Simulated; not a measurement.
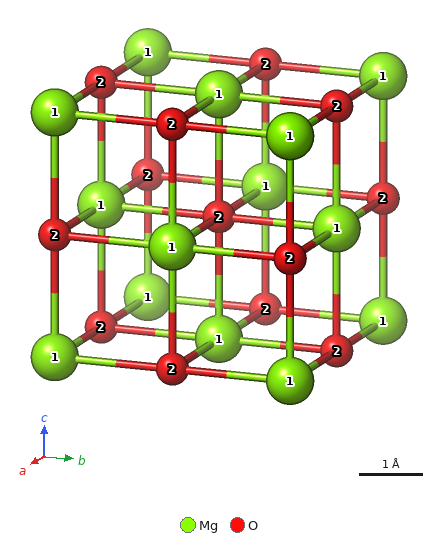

*The input geometry (ball-and-stick view of the cell 4 times as large as that of the calculation, set on its symmetry axes, seen slightly off an axis; atoms are numbered from 1 in the order of the input).*

Near neighbours in the crystal (not all of them lie inside the picture): Mg has 6 O at 2.02 Å; O has 6 Mg at 2.02 Å.

## Geometry relaxation of MgO (part 1 of 2)

- system: MgO (Fm-3m, 2 atoms in the cell)
- method: DFT LDA, scalar-relativistic, plane waves, PAW, no spin polarisation

The structure derives from an entry of the Crystallography Open Database. It belongs to a series of runs on one base structure; here: relaxed at 35 GPa. Figures and captions count atoms from 1; the log counts them from 0 in places.

## The input
```yaml
crystal:
  lattice:
    - [0.0, 2.0200642556, 2.0200642556]
    - [2.0200642556, 0.0, 2.0200642556]
    - [2.0200642556, 2.0200642556, 0.0]
  atoms:
    - { symbol: Mg, position: [0.0, 0.0, 0.0] }
    - { symbol: O, position: [0.5, 0.5, 0.5] }
basis:
  ecutwfc: 420
kpoints:
  mp_grid: { grid: [10, 10, 10] }
hamiltonian:
  xc: lda
scf:
  occupations: { method: fixed }
output:
  forces: true
  stress: true
  eigenvalues: true
  write_density: true
  write_potential: true
  elf: true
  volumetric_format: npy
relax:
  adjacent_minimum: "off"
  f_tol: 0.001
  max_steps: 60
  cell: { stress_tol: 0.02, p_target: 35.0 }
```

Run on 1 thread of AMD EPYC (Zen 5), 64 GiB of memory available, shared host.

Run as:
```bash
dft run input.yaml --threads 1 --pin off --max-ram 3072MiB --backend cpu --events-out ev --progress --plain --runs-dir out
```

## Log
```
Engine: dft, x86_64-unknown-linux-gnu
Pseudopotentials: kind: paw
Pseudopotential: Mg, paw, valence charge 10, recommended cutoff 420 eV (normal), Mg.paw
Pseudopotential: O, paw, valence charge 6, recommended cutoff 420 eV (normal), O.paw
Functional definition: SPW92
  exchange = slater_x
  correlation = pw_c
Crystal: 2 atoms, lattice volume = 16.486 Å³
Basis set: ecut = 420 eV, 331 PW (Γ)
Bands: 12, of which v1, the nominal top of the filled ones, is band 8 counted from 1 (7 counted from 0)
Symmetry: 48 space group operations
Space group: Fm-3m (ITA 225), of the structure as read, at distance tolerance 2.5e-5 Å
k-points: 47 of 1000
Non-local potential: Mg, projectors of the file, l = 0: 3, l = 1: 2, l = 2: 1
Non-local potential: O, projectors of the file, l = 0: 2, l = 1: 2, l = 2: 1
PAW form: soft (Blöchl's): semilocal exchange-correlation on the pseudo side does not see the compensation charge
PAW frozen core: Mg, regenerated for the run's functional, and the local potential with it (the file was generated under x = pbe(κ = 0.804, μ = 0.2195149727645171), c = pbe(β = 0.06672455060314922))
PAW frozen core: O, regenerated for the run's functional, and the local potential with it (the file was generated under x = pbe(κ = 0.804, μ = 0.2195149727645171), c = pbe(β = 0.06672455060314922))
PAW one-centre angular grid: Mg, 110 points (default); XC on 64 Gauss nodes
PAW one-centre angular grid: O, 110 points (default); XC on 64 Gauss nodes
Initial density: superposition of atomic densities (neutral atoms: chi_scale 0, normalization atom), corrected by the library's trained network
Initial wavefunctions: pseudopotential atomic-orbital guess
Functional: x = slater, c = lda
SCF iter   1: F=—  HF=-2460.006834 eV  |F-HF|=—  |Δ(HF+E_count)|=         —  Δρ=1.96e-2  dr2=4.83e-2  ethr=1.77e-3  ⟨swp⟩=4.7  Hψ=2978  notcnv=0  defer=80
preconditioner: auto → none  [insulator: Δε(μ)=5.818 eV  Ē_g=19.579 eV  n_scr=8 (ndim 8)  ℏωp=25.9 eV  f_vac=0.000  ε∞_Penn≈2.7]
SCF iter   2: F=—  HF=-2459.990064 eV  |F-HF|=—  |Δ(HF+E_count)|=   1.68e-2  Δρ=8.77e-3  dr2=5.95e-3  ethr=3.02e-4  ⟨swp⟩=2.6  Hψ=1191  notcnv=0  defer=92
SCF iter   3: F=—  HF=-2459.987690 eV  |F-HF|=—  |Δ(HF+E_count)|=   2.37e-3  Δρ=2.02e-3  dr2=3.64e-4  ethr=3.72e-5  ⟨swp⟩=2.0  Hψ=835  notcnv=0  defer=92
SCF iter   4: F=—  HF=-2459.987493 eV  |F-HF|=—  |Δ(HF+E_count)|=   1.97e-4  Δρ=4.82e-4  dr2=1.62e-5  ethr=2.27e-6  ⟨swp⟩=2.4  Hψ=934  notcnv=0  defer=75
SCF iter   5: F=—  HF=-2459.987486 eV  |F-HF|=—  |Δ(HF+E_count)|=   7.51e-6  Δρ=3.75e-5  dr2=1.17e-7  ethr=1.01e-7  ⟨swp⟩=2.0  Hψ=784  notcnv=0
SCF iter   6: F=-2459.987485 eV  HF=-2459.987485 eV  |F-HF|=9.87e-11  |Δ(HF+E_count)|=   6.36e-8  Δρ=2.23e-6  dr2=4.25e-10  ethr=6.25e-10  ⟨swp⟩=8.8  Hψ=3629  notcnv=0
SCF 1 converged in 6 iterations: F = -2459.987485 eV  dr2 = 4.25e-10
  greatest PAW one-centre occupation: 1.001 electrons in one spin orbital (limit 2), on the Mg atom at site 0 (counted from 0), in its partial waves of l = 1
relax step   1: F+E_penalty+E_count = -2459.98748545 eV  Δ(F+E_penalty+E_count) = +0.000e0 eV  max|allowed force component| = 6.525e-30 eV/Å  Δτ_max = 0.0000 Å  P = +17.993 GPa  Ω = 16.486 Å³  (6 SCF iters, dr2 threshold 1.00e-7 eV, accepted)
Crystal: 2 atoms, lattice volume = 16.002 Å³
Initial density: handed on by an earlier stage of this run
Initial wavefunctions: those handed on with the density
iter 1 solved again at ethr=1.41e-5 eV; its pass at ethr=3.10e-3 eV (dr2=2.25e-3 eV) is discarded
SCF iter   1: F=—  HF=-2459.924806 eV  |F-HF|=—  |Δ(HF+E_count)|=         —  Δρ=4.43e-3  dr2=2.37e-3  ethr=1.41e-5  ⟨swp⟩=1.1  Hψ=3409  notcnv=0  defer=87
preconditioner: auto → none  [insulator: Δε(μ)=6.349 eV  Ē_g=20.115 eV  n_scr=8 (ndim 8)  ℏωp=26.3 eV  f_vac=0.000  ε∞_Penn≈2.7]
SCF iter   2: F=—  HF=-2459.924120 eV  |F-HF|=—  |Δ(HF+E_count)|=   6.86e-4  Δρ=1.90e-3  dr2=3.39e-4  ethr=1.41e-5  ⟨swp⟩=2.1  Hψ=845  notcnv=0  defer=92
SCF iter   3: F=—  HF=-2459.924005 eV  |F-HF|=—  |Δ(HF+E_count)|=   1.15e-4  Δρ=4.74e-4  dr2=1.67e-5  ethr=2.12e-6  ⟨swp⟩=2.0  Hψ=817  notcnv=0  defer=84
SCF iter   4: F=—  HF=-2459.923999 eV  |F-HF|=—  |Δ(HF+E_count)|=   6.54e-6  Δρ=7.51e-5  dr2=3.46e-7  ethr=1.04e-7  ⟨swp⟩=2.0  Hψ=941  notcnv=0
SCF iter   5: F=-2459.923999 eV  HF=-2459.923999 eV  |F-HF|=1.20e-9  |Δ(HF+E_count)|=   4.88e-8  Δρ=5.25e-6  dr2=1.58e-9  ethr=1.25e-9  ⟨swp⟩=9.4  Hψ=4034  notcnv=0
SCF 2 converged in 5 iterations: F = -2459.923999 eV  dr2 = 1.58e-9
relax step   2: F+E_penalty+E_count = -2459.92399887 eV  Δ(F+E_penalty+E_count) = +6.349e-2 eV  max|allowed force component| = 5.070e-30 eV/Å  Δτ_max = 0.0000 Å  P = +25.951 GPa  Ω = 16.002 Å³  energy of the carried Pulay correction = +2.719e-3 eV  (5 SCF iters, dr2 threshold 2.00e-7 eV, accepted)
Crystal: 2 atoms, lattice volume = 15.484 Å³
Basis set: ecut = 420 eV, 307 PW (Γ)
iter 1 solved again at ethr=1.91e-5 eV; its pass at ethr=3.10e-3 eV (dr2=3.05e-3 eV) is discarded
SCF iter   1: F=—  HF=-2459.828902 eV  |F-HF|=—  |Δ(HF+E_count)|=         —  Δρ=5.24e-3  dr2=3.22e-3  ethr=1.91e-5  ⟨swp⟩=1.1  Hψ=3409  notcnv=0  defer=84
preconditioner: auto → none  [insulator: Δε(μ)=6.749 eV  Ē_g=20.535 eV  n_scr=0 (ndim 8)  ℏωp=26.7 eV  f_vac=0.000  ε∞_Penn≈2.7]
SCF iter   2: F=—  HF=-2459.827940 eV  |F-HF|=—  |Δ(HF+E_count)|=   9.62e-4  Δρ=2.17e-3  dr2=4.15e-4  ethr=1.91e-5  ⟨swp⟩=2.1  Hψ=847  notcnv=0  defer=92
SCF iter   3: F=—  HF=-2459.827793 eV  |F-HF|=—  |Δ(HF+E_count)|=   1.48e-4  Δρ=5.23e-4  dr2=1.91e-5  ethr=2.59e-6  ⟨swp⟩=2.0  Hψ=819  notcnv=0  defer=86
SCF iter   4: F=—  HF=-2459.827784 eV  |F-HF|=—  |Δ(HF+E_count)|=   8.87e-6  Δρ=7.98e-5  dr2=3.62e-7  ethr=1.20e-7  ⟨swp⟩=2.1  Hψ=944  notcnv=0  defer=9
SCF iter   5: F=-2459.827784 eV  HF=-2459.827784 eV  |F-HF|=1.55e-9  |Δ(HF+E_count)|=   7.88e-8  Δρ=5.73e-6  dr2=1.78e-9  ethr=1.25e-9  ⟨swp⟩=9.3  Hψ=3988  notcnv=0
SCF 3 converged in 5 iterations: F = -2459.827784 eV  dr2 = 1.78e-9
relax step   3: F+E_penalty+E_count = -2459.82778370 eV  Δ(F+E_penalty+E_count) = +9.622e-2 eV  max|allowed force component| = 3.320e-30 eV/Å  Δτ_max = 0.0000 Å  P = +35.715 GPa  Ω = 15.484 Å³  energy of the carried Pulay correction = +5.713e-3 eV  (5 SCF iters, dr2 threshold 2.00e-7 eV, accepted)
Crystal: 2 atoms, lattice volume = 15.521 Å³
iter 1 solved again at ethr=1.22e-7 eV; its pass at ethr=3.10e-3 eV (dr2=1.95e-5 eV) is discarded
SCF iter   1: F=—  HF=-2459.835687 eV  |F-HF|=—  |Δ(HF+E_count)|=         —  Δρ=3.94e-4  dr2=1.83e-5  ethr=1.22e-7  ⟨swp⟩=1.8  Hψ=3122  notcnv=0
preconditioner: auto → none  [insulator: Δε(μ)=6.679 eV  Ē_g=20.467 eV  n_scr=0 (ndim 8)  ℏωp=26.7 eV  f_vac=0.000  ε∞_Penn≈2.7]
SCF iter   2: F=—  HF=-2459.835681 eV  |F-HF|=—  |Δ(HF+E_count)|=   5.49e-6  Δρ=1.63e-4  dr2=2.35e-6  ethr=1.15e-7  ⟨swp⟩=2.0  Hψ=746  notcnv=0
SCF iter   3: F=-2459.835680 eV  HF=-2459.835680 eV  |F-HF|=6.89e-8  |Δ(HF+E_count)|=   8.43e-7  Δρ=3.68e-5  dr2=9.50e-8  ethr=1.25e-9  ⟨swp⟩=8.3  Hψ=4150  notcnv=0
SCF 4 converged in 3 iterations: F = -2459.835680 eV  dr2 = 9.50e-8
relax step   4: F+E_penalty+E_count = -2459.83568015 eV  Δ(F+E_penalty+E_count) = -7.896e-3 eV  max|allowed force component| = 5.588e-30 eV/Å  Δτ_max = 0.0000 Å  P = +34.977 GPa  Ω = 15.521 Å³  energy of the carried Pulay correction = +5.497e-3 eV  (3 SCF iters, dr2 threshold 2.00e-7 eV, accepted)
Crystal: 2 atoms, lattice volume = 15.520 Å³
iter 1 solved again at ethr=4.18e-10 eV; its pass at ethr=3.10e-3 eV (dr2=6.69e-8 eV) is discarded
SCF iter   1: F=—  HF=-2459.835432 eV  |F-HF|=—  |Δ(HF+E_count)|=         —  Δρ=3.50e-5  dr2=6.62e-8  ethr=4.18e-10  ⟨swp⟩=1.0  Hψ=2994  notcnv=0
preconditioner: auto → none  [insulator: Δε(μ)=6.683 eV  Ē_g=20.470 eV  n_scr=0 (ndim 8)  ℏωp=26.7 eV  f_vac=0.000  ε∞_Penn≈2.7]
SCF iter   2: F=—  HF=-2459.835431 eV  |F-HF|=—  |Δ(HF+E_count)|=   3.36e-8  Δρ=1.80e-5  dr2=1.79e-8  ethr=4.13e-10  ⟨swp⟩=1.0  Hψ=564  notcnv=0
SCF iter   3: F=—  HF=-2459.835431 eV  |F-HF|=—  |Δ(HF+E_count)|=   6.80e-9  Δρ=6.66e-6  dr2=4.76e-9  ethr=1.12e-10  ⟨swp⟩=2.0  Hψ=734  notcnv=0
SCF iter   4: F=-2459.835431 eV  HF=-2459.835431 eV  |F-HF|=2.14e-11  |Δ(HF+E_count)|=   1.55e-9  Δρ=5.71e-7  dr2=2.39e-11  ethr=8.60e-12  ⟨swp⟩=7.1  Hψ=2996  notcnv=0
SCF 5 converged in 4 iterations: F = -2459.835431 eV  dr2 = 2.39e-11
relax step   5: F+E_penalty+E_count = -2459.83543148 eV  Δ(F+E_penalty+E_count) = +2.487e-4 eV  max|allowed force component| = 3.213e-30 eV/Å  Δτ_max = 0.0000 Å  P = +34.997 GPa  Ω = 15.520 Å³  energy of the carried Pulay correction = +5.504e-3 eV  (4 SCF iters, dr2 threshold 1.38e-9 eV, accepted)
Initial wavefunctions: pseudopotential atomic-orbital guess (no wavefunctions were taken with the density)
iter 1 solved again at ethr=3.90e-8 eV; its pass at ethr=3.10e-3 eV (dr2=6.23e-6 eV) is discarded
SCF iter   1: F=—  HF=-2459.831291 eV  |F-HF|=—  |Δ(HF+E_count)|=         —  Δρ=5.58e-4  dr2=6.72e-6  ethr=3.90e-8  ⟨swp⟩=2.6  Hψ=4424  notcnv=0  defer=89
preconditioner: auto → none  [insulator: Δε(μ)=6.682 eV  Ē_g=20.470 eV  n_scr=0 (ndim 8)  ℏωp=26.7 eV  f_vac=0.000  ε∞_Penn≈2.7]
SCF iter   2: F=—  HF=-2459.831290 eV  |F-HF|=—  |Δ(HF+E_count)|=   1.54e-7  Δρ=2.55e-4  dr2=1.95e-6  ethr=3.90e-8  ⟨swp⟩=2.0  Hψ=750  notcnv=0  defer=58
SCF iter   3: F=—  HF=-2459.831290 eV  |F-HF|=—  |Δ(HF+E_count)|=   3.52e-7  Δρ=1.09e-4  dr2=2.96e-7  ethr=1.22e-8  ⟨swp⟩=2.0  Hψ=650  notcnv=0  defer=4
SCF iter   4: F=—  HF=-2459.831290 eV  |F-HF|=—  |Δ(HF+E_count)|=   1.46e-8  Δρ=6.18e-6  dr2=1.36e-9  ethr=1.85e-9  ⟨swp⟩=2.0  Hψ=752  notcnv=0  defer=4
SCF iter   5: F=—  HF=-2459.831290 eV  |F-HF|=—  |Δ(HF+E_count)|=  4.46e-10  Δρ=4.78e-7  dr2=1.11e-11  ethr=8.50e-12  ⟨swp⟩=1.0  Hψ=565  notcnv=0  defer=4
SCF iter   6: F=-2459.831290 eV  HF=-2459.831290 eV  |F-HF|=4.55e-13  |Δ(HF+E_count)|=  3.64e-12  Δρ=1.70e-8  dr2=1.76e-14  ethr=1.00e-12  ⟨swp⟩=6.5  Hψ=2701  notcnv=0
SCF 6 converged in 6 iterations: F = -2459.831290 eV  dr2 = 1.76e-14
relax step   6: F+E_penalty+E_count = -2459.83129005 eV  Δ(F+E_penalty+E_count) = +4.141e-3 eV  max|allowed force component| = 2.999e-30 eV/Å  Δτ_max = 0.0000 Å  P = +34.536 GPa  Ω = 15.520 Å³  stress off target by 4.64e-1 GPa  SCF on the basis re-selected at this cell (its energy is not comparable with the rows above)  (6 SCF iters)
basis re-selected at this cell: Δ(F+E_penalty+E_count) = +4.141e-3 eV, ΔP = -0.461 GPa vs the last step (what re-selecting the basis moved, of the pressure what is left beyond the Pulay correction that the steps carried, after the strain that the cell walked since its last selection, with what the two solves' SCF thresholds leave and, on support functions, any second-order correction that the steps lacked; it is no measure of the basis error at this ecutwfc). This SCF's stress stands 4.64e-1 GPa from its target on what of the cell is left free (relax.cell.stress_tol is 2.00e-2 GPa) and its largest allowed force component is 3.00e-30 eV/Å (relax.f_tol is 1.00e-3 eV/Å): not within both, so this SCF does not close the relaxation
Crystal: 2 atoms, lattice volume = 15.493 Å³
iter 1 solved again at ethr=6.47e-8 eV; its pass at ethr=3.10e-3 eV (dr2=1.03e-5 eV) is discarded
SCF iter   1: F=—  HF=-2459.825636 eV  |F-HF|=—  |Δ(HF+E_count)|=         —  Δρ=2.89e-4  dr2=9.79e-6  ethr=6.47e-8  ⟨swp⟩=1.9  Hψ=3135  notcnv=0
preconditioner: auto → none  [insulator: Δε(μ)=6.705 eV  Ē_g=20.494 eV  n_scr=0 (ndim 8)  ℏωp=26.7 eV  f_vac=0.000  ε∞_Penn≈2.7]
SCF iter   2: F=—  HF=-2459.825633 eV  |F-HF|=—  |Δ(HF+E_count)|=   2.93e-6  Δρ=1.19e-4  dr2=1.26e-6  ethr=6.12e-8  ⟨swp⟩=2.0  Hψ=746  notcnv=0
SCF iter   3: F=-2459.825633 eV  HF=-2459.825633 eV  |F-HF|=3.35e-8  |Δ(HF+E_count)|=   4.44e-7  Δρ=2.79e-5  dr2=5.32e-8  ethr=1.25e-9  ⟨swp⟩=9.5  Hψ=4109  notcnv=0
SCF 7 converged in 3 iterations: F = -2459.825633 eV  dr2 = 5.32e-8
relax step   7: F+E_penalty+E_count = -2459.82563261 eV  Δ(F+E_penalty+E_count) = +5.657e-3 eV  max|allowed force component| = 1.831e-29 eV/Å  Δτ_max = 0.0000 Å  P = +35.072 GPa  Ω = 15.493 Å³  energy of the carried Pulay correction = +1.573e-4 eV  (3 SCF iters, dr2 threshold 2.00e-7 eV, accepted)
Crystal: 2 atoms, lattice volume = 15.497 Å³
iter 1 solved again at ethr=8.22e-10 eV; its pass at ethr=3.10e-3 eV (dr2=1.31e-7 eV) is discarded
SCF iter   1: F=—  HF=-2459.826395 eV  |F-HF|=—  |Δ(HF+E_count)|=         —  Δρ=4.00e-5  dr2=1.22e-7  ethr=8.22e-10  ⟨swp⟩=2.6  Hψ=3275  notcnv=0
preconditioner: auto → none  [insulator: Δε(μ)=6.700 eV  Ē_g=20.489 eV  n_scr=0 (ndim 8)  ℏωp=26.7 eV  f_vac=0.000  ε∞_Penn≈2.7]
SCF iter   2: F=—  HF=-2459.826395 eV  |F-HF|=—  |Δ(HF+E_count)|=   3.49e-8  Δρ=1.45e-5  dr2=2.13e-8  ethr=7.65e-10  ⟨swp⟩=2.0  Hψ=744  notcnv=0
SCF iter   3: F=-2459.826395 eV  HF=-2459.826395 eV  |F-HF|=7.02e-10  |Δ(HF+E_count)|=   5.90e-9  Δρ=6.37e-6  dr2=1.90e-9  ethr=8.07e-11  ⟨swp⟩=7.0  Hψ=2618  notcnv=0
SCF 8 converged in 3 iterations: F = -2459.826395 eV  dr2 = 1.90e-9
relax step   8: F+E_penalty+E_count = -2459.82639492 eV  Δ(F+E_penalty+E_count) = -7.623e-4 eV  max|allowed force component| = 3.616e-30 eV/Å  Δτ_max = 0.0000 Å  P = +35.002 GPa  Ω = 15.497 Å³  energy of the carried Pulay correction = +1.363e-4 eV  (3 SCF iters, dr2 threshold 1.29e-8 eV, accepted)
iter 1 solved again at ethr=1.04e-8 eV; its pass at ethr=3.10e-3 eV (dr2=1.67e-6 eV) is discarded
SCF iter   1: F=—  HF=-2459.826294 eV  |F-HF|=—  |Δ(HF+E_count)|=         —  Δρ=1.36e-5  dr2=5.84e-9  ethr=1.04e-8  ⟨swp⟩=3.4  Hψ=4621  notcnv=0  defer=90
preconditioner: auto → none  [insulator: Δε(μ)=6.700 eV  Ē_g=20.490 eV  n_scr=0 (ndim 8)  ℏωp=26.7 eV  f_vac=0.000  ε∞_Penn≈2.7]
SCF iter   2: F=—  HF=-2459.826294 eV  |F-HF|=—  |Δ(HF+E_count)|=   6.56e-9  Δρ=5.61e-6  dr2=1.55e-9  ethr=3.65e-11  ⟨swp⟩=2.1  Hψ=804  notcnv=0  defer=90
SCF iter   3: F=—  HF=-2459.826294 eV  |F-HF|=—  |Δ(HF+E_count)|=  1.06e-10  Δρ=2.65e-6  dr2=2.85e-10  ethr=9.69e-12  ⟨swp⟩=2.1  Hψ=697  notcnv=0  defer=90
SCF iter   4: F=-2459.826294 eV  HF=-2459.826294 eV  |F-HF|=4.55e-13  |Δ(HF+E_count)|=  5.91e-11  Δρ=1.22e-7  dr2=4.96e-13  ethr=1.00e-12  ⟨swp⟩=7.2  Hψ=3277  notcnv=0
SCF 9 converged in 4 iterations: F = -2459.826294 eV  dr2 = 4.96e-13
relax step   9: F+E_penalty+E_count = -2459.82629413 eV  Δ(F+E_penalty+E_count) = +1.008e-4 eV  max|allowed force component| = 4.306e-30 eV/Å  Δτ_max = 0.0000 Å  P = +34.994 GPa  Ω = 15.497 Å³  stress off target by 6.44e-3 GPa  SCF on the basis re-selected at this cell (its energy is not comparable with the rows above)  (4 SCF iters)
```

Run time: the LDA cell relaxation behind this (2 atoms in its input) took 2.7 s of wall time on one thread of AMD EPYC 9R45 (Zen 5). The machine was shared with other jobs. The program was a development build.
